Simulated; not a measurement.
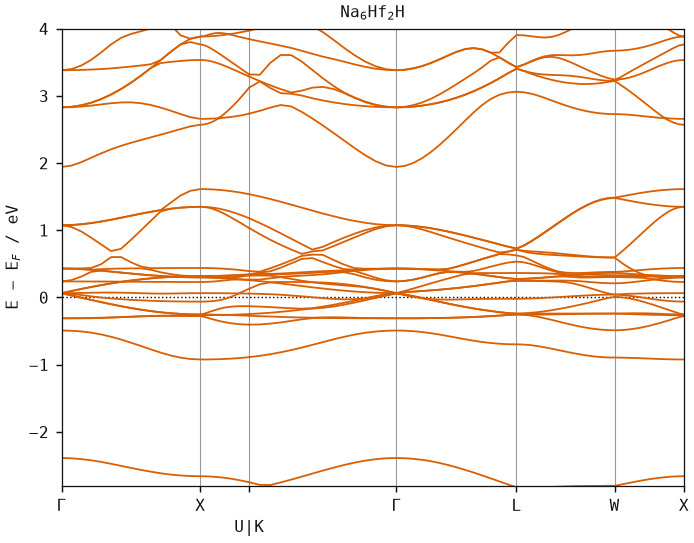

Band structure. Energies are counted from the Fermi level.

> Which Bravais lattice do the labels of the path belong to?

A face-centred cubic lattice: the path Γ–X–U|K–Γ–L–W–X runs through the special points of its Brillouin zone.

Structure: Na₆Hf₂H, space group Fm-3m, 9 atoms in the cell; a = 9.28 Å, b = 9.28 Å, c = 9.28 Å, α = 60.00°, β = 60.00°, γ = 60.00°.

Level of theory: DFT PBE, scalar-relativistic, plane waves, PAW, no spin polarisation, 6×6×6 k mesh, 420 eV cutoff, Gaussian smearing of 0.1 eV.

> Is there a gap at the Fermi level?

A metal: bands cross the Fermi level along this path.

The structure is an invented one, so it need not be a known or stable phase. Spin-orbit coupling is left out, which matters for Hf.

The PBE single point behind this (9 atoms in its input) took 4.1 min on one thread of Arm Neoverse V2, with a peak memory of 1.4 GiB. The host was shared, and the program was a development build.
